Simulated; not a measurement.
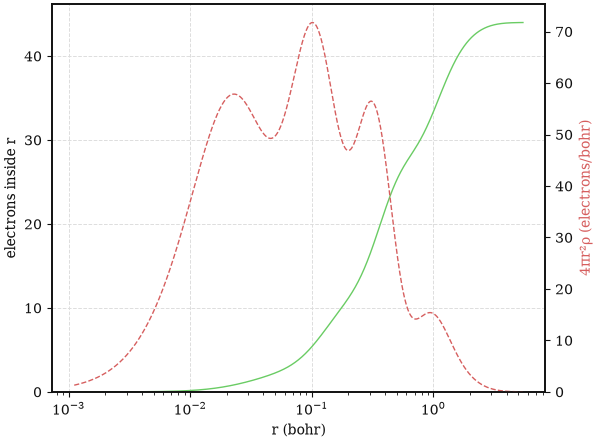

System: the Rh⁺ ion, configuration [Ar] 3d10 4s2 4p5 4d9 (4p1/2: 1, 4p3/2: 4, 4d3/2: 4, 4d5/2: 5). All numbers are computed, not measured: Dirac Kohn-Sham, BLYP, spin-unpolarised, spherical densities, finite nucleus (the in-house radial solver).

```
Z 45
configuration [Ar] 3d10 4s2 4p1 4p4 4d4 4d5
relativity Dirac
functional b88,lyp
spin unpolarised
j_filling energy
nucleus finite rms 4.4945 fm
c 137.035999084
```

The plot shows the number of electrons inside radius r (solid) and the radial density 4πr²ρ (dashed).

Q: What does the plot show?

Answer: The count levels off at 44 electrons. Half of them lie within 0.408 bohr, 90 % within 1.54 bohr and 99 % within 2.89 bohr. The radial density has minima at 0.0460, 0.200 and 0.715 bohr, where the count stands at 2.1, 11.2 and 29.1; these part the shells that the density resolves.

Run time: the run behind this took 0.15 s (wall time) on one thread (processor not recorded).
